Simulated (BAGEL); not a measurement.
# NO2 (nitrogen dioxide): UHF/3-21G (density fitting with cc-pvqz-jkfit)

Aim: the energy change on altering one bond length of NO2 (nitrogen dioxide) at UHF/3-21G (density fitting with cc-pvqz-jkfit), from 2 runs. 

The calculation is run with BAGEL 1.2.2.

3 further runs of the same task are left out: 2 that didn't finish, 1 set aside as unsound or not needed.

**What was measured.**

NIST CCCBDB quotes, for the gas: dipole moment 0.32 D.

The results are compared with them further down.

## Step 1: The structure to begin with

NO2 has 3 atoms, charge 0, and is taken as a doublet. As SMILES, `[O]N=O`. The coordinates come from a PBE0-D4/def2-TZVP relaxation.

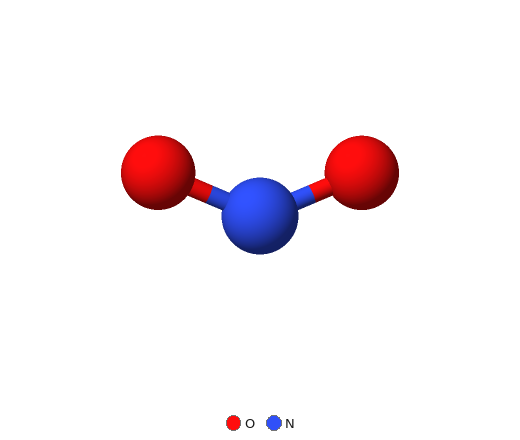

The structure, seen from a chosen angle (oxygen red, nitrogen blue).

## Step 2: A single-point energy at UHF/3-21G (density fitting with cc-pvqz-jkfit)

hf.json

```json
{ "bagel" : [

{
  "title" : "molecule",
  "basis" : "3-21g",
  "df_basis" : "cc-pvqz-jkfit",
  "angstrom" : "true",
  "geometry" : [
    { "atom" : "O", "xyz" : [    0.209760,   -1.082190,    0.000620 ] },
    { "atom" : "N", "xyz" : [   -0.265470,   -0.009110,   -0.145890 ] },
    { "atom" : "O", "xyz" : [    0.055690,    1.091300,    0.145270 ] }
  ]
},
{ "title" : "uhf", "charge" : 0, "nopen" : 1 },
{ "title" : "print", "file" : "orbitals.molden", "orbitals" : "true" }

]}
```

Launch:

```bash
$ BAGEL_NUM_THREADS=1 BAGEL hf.json > hf.out
```

What it wrote:

```text
* using 1 threads per process

  ===============================================================
  ===============================================================

  *** Geometry ***

  { "atom" : "O", "xyz" : [      0.396389,     -2.045043,      0.001172 ] },
  { "atom" : "N", "xyz" : [     -0.501666,     -0.017215,     -0.275692 ] },
  { "atom" : "O", "xyz" : [      0.105239,      2.062258,      0.274521 ] },

  Number of auxiliary basis functions:      318

  Since a DF basis is specified, we compute 2- and 3-index integrals:
    o Being stored without compression. Storage requirement is 0.002 GB

  Number of basis functions:       27
  Number of electrons      :       23

    * METHOD: MOLECULE                             0.06

  *** Open-shell HF ***

  === Nuclear Repulsion ===
    65.6205621695

      * DIIS with orbital gradients will be used.

  === UHF iteration (3-21g) ===
      0       -202.73083041          0.09088319           0.01
      1       -202.78034562          0.07428780           0.01
      2       -202.80555508          0.05773180           0.01
      3       -202.84153305          0.00130726           0.01
      4       -202.84177512          0.00057018           0.01
      5       -202.84183681          0.00014439           0.01
      6       -202.84184707          0.00005369           0.01
      7       -202.84185001          0.00003784           0.01
      8       -202.84185205          0.00001646           0.01
      9       -202.84185225          0.00000922           0.01
     10       -202.84185228          0.00000326           0.01
     11       -202.84185229          0.00000126           0.01
     12       -202.84185229          0.00000053           0.01
     13       -202.84185229          0.00000017           0.01
     14       -202.84185229          0.00000014           0.01
     15       -202.84185229          0.00000012           0.01
     16       -202.84185229          0.00000010           0.01
     17       -202.84185229          0.00000006           0.01
     18       -202.84185229          0.00000003           0.01
     19       -202.84185229          0.00000002           0.01
     20       -202.84185229          0.00000001           0.01
    * SCF iteration converged.

    * S^2 (UHF) is 0.7656

    * Permanent dipole moment:
           (    0.217754,     0.007481,     0.119671) a.u.

    * METHOD: UHF                                  0.21

    * METHOD: PRINT                                0.00

  ===============================================================
```

Run time: 0.4 s. Hardware: 1 thread of Arm Neoverse V1, shared host.

## Step 3: The distorted shape at the same level

calc.json

```json
{ "bagel": [

{
  "title": "molecule",
  "basis": "3-21g",
  "df_basis": "cc-pvqz-jkfit",
  "angstrom": true,
  "geometry": [
    { "atom": "O", "xyz": [       0.113421,      -1.412283,      -0.086720 ] },
    { "atom": "N", "xyz": [      -0.361809,      -0.339203,      -0.233230 ] },
    { "atom": "O", "xyz": [       0.055690,       1.091300,       0.145270 ] }
  ]
},

{
  "title": "uhf",
  "nopen": 1
},

{
  "title": "print",
  "file": "orbitals.molden",
  "orbitals": true
}

]}
```

Launch:

```bash
$ BAGEL_NUM_THREADS=1 BAGEL calc.json > calc.out
```

What it wrote:

```text
* using 1 threads per process

  ===============================================================
  ===============================================================

  *** Geometry ***

  { "atom" : "O", "xyz" : [      0.214335,     -2.668828,     -0.163877 ] },
  { "atom" : "N", "xyz" : [     -0.683720,     -0.641001,     -0.440741 ] },
  { "atom" : "O", "xyz" : [      0.105239,      2.062258,      0.274521 ] },

  Number of auxiliary basis functions:      318

  Since a DF basis is specified, we compute 2- and 3-index integrals:
    o Being stored without compression. Storage requirement is 0.002 GB

  Number of basis functions:       27
  Number of electrons      :       23

    * METHOD: MOLECULE                             0.06

  *** Open-shell HF ***

  === Nuclear Repulsion ===
    57.7962828018

      * DIIS with orbital gradients will be used.

  === UHF iteration (3-21g) ===
      0       -202.56085320          0.11522532           0.01
      1       -202.32752333          0.17951548           0.01
      2       -202.23311487          0.18428526           0.01
      3       -202.78862776          0.01488679           0.01
      4       -202.80039256          0.01325410           0.01
      5       -202.80720581          0.00602982           0.01
      6       -202.81391605          0.00313793           0.01
      7       -202.81714504          0.00209205           0.01
      8       -202.81855576          0.00166457           0.01
      9       -202.81950251          0.00152435           0.01
     10       -202.82067261          0.00123991           0.01
     11       -202.82157702          0.00108815           0.01
     12       -202.82221014          0.00091483           0.01
     13       -202.82265642          0.00082679           0.01
     14       -202.82336217          0.00060404           0.01
     15       -202.82391746          0.00041132           0.01
     16       -202.82424853          0.00032340           0.01
     17       -202.82463464          0.00025724           0.01
     18       -202.82476692          0.00025371           0.01
     19       -202.82487293          0.00025699           0.01
     20       -202.82465931          0.00025434           0.01
     21       -202.82476407          0.00025382           0.01
     22       -202.82488695          0.00025541           0.01
     23       -202.82416943          0.00033923           0.01
     24       -202.82483450          0.00029898           0.01
     25       -202.82608717          0.00069051           0.01
     26       -202.82561111          0.00057934           0.01
     27       -202.82552542          0.00068259           0.01
     28       -202.82552593          0.00055684           0.01
     29       -202.82630894          0.00059776           0.01
     30       -202.82542608          0.00021917           0.01
     31       -202.82572757          0.00021049           0.01
     32       -202.82539980          0.00020563           0.01
     33       -202.82497135          0.00025335           0.01
     34       -202.82477080          0.00024754           0.01
     35       -202.82452282          0.00034003           0.01
     36       -202.82461694          0.00025608           0.01
     37       -202.82501392          0.00020549           0.01
     38       -202.82436279          0.00022935           0.01
     39       -202.82523491          0.00018946           0.01
     40       -202.82541829          0.00018597           0.01
     41       -202.82443586          0.00021485           0.01
     42       -202.82461852          0.00018459           0.01
     43       -202.82537861          0.00023004           0.01
     44       -202.82607083          0.00041379           0.01
     45       -202.82603959          0.00044558           0.01
     46       -202.82601749          0.00042719           0.01
     47       -202.82509550          0.00033419           0.01
     48       -202.82607531          0.00032093           0.01
     49       -202.82636737          0.00025531           0.01
     50       -202.82593733          0.00022748           0.01
     51       -202.82634276          0.00012972           0.01
     52       -202.82630109          0.00011379           0.01
     53       -202.82637974          0.00004095           0.01
     54       -202.82637995          0.00004095           0.01
     55       -202.82638212          0.00004111           0.01
     56       -202.82638166          0.00004135           0.01
     57       -202.82638274          0.00003974           0.01
     58       -202.82638333          0.00003863           0.01
     59       -202.82638451          0.00003793           0.01
     60       -202.82638535          0.00003496           0.01
     61       -202.82638703          0.00002143           0.01
     62       -202.82638651          0.00001786           0.01
     63       -202.82638748          0.00001616           0.01
     64       -202.82638809          0.00001367           0.01
     65       -202.82638840          0.00000760           0.01
     66       -202.82638855          0.00000422           0.01
     67       -202.82638854          0.00000361           0.01
     68       -202.82638860          0.00000272           0.01
     69       -202.82638860          0.00000186           0.01
     70       -202.82638862          0.00000112           0.01
     71       -202.82638862          0.00000061           0.01
     72       -202.82638862          0.00000038           0.01
     73       -202.82638862          0.00000032           0.01
     74       -202.82638862          0.00000021           0.01
     75       -202.82638862          0.00000008           0.01
     76       -202.82638862          0.00000006           0.01
     77       -202.82638862          0.00000003           0.01
     78       -202.82638862          0.00000002           0.01
     79       -202.82638862          0.00000002           0.01
     80       -202.82638862          0.00000001           0.01
     81       -202.82638862          0.00000000           0.01
    * SCF iteration converged.

    * S^2 (UHF) is 1.1587

    * Permanent dipole moment:
           (   -0.013712,     0.265430,     0.020451) a.u.

    * METHOD: UHF                                  0.72

    * METHOD: PRINT                                0.00

  ===============================================================
```

Run time: 0.91 s. Hardware: 1 thread of Arm Neoverse V1, shared host.

## Step 4: What came out

At UHF/3-21G (density fitting with cc-pvqz-jkfit):

```
                                                         quantity          value
                                        first shape: total energy  -202.84185 Eh
                                       first shape: dipole moment         0.63 D
                                                first shape: ⟨S²⟩          0.766
                                    distorted shape: total energy  -202.82639 Eh
                                   distorted shape: dipole moment         0.68 D
                                            distorted shape: ⟨S²⟩          1.159
energy change with the N2–O3 bond stretched from 1.183 to 1.538 Å       0.421 eV
```

**Reading.** With the N2–O3 bond stretched from 1.183 to 1.538 Å the energy rises by 0.42 eV (40.6 kJ/mol). The first shape isn't relaxed at this level, so the change isn't measured from a minimum. Experiment gives 0.32 D for the dipole moment (NIST CCCBDB), so the computed value is 0.31 D (97 %) too high. ⟨S²⟩ (distorted shape) is 1.16 where a pure doublet has 0.75: the reference is spin-contaminated.
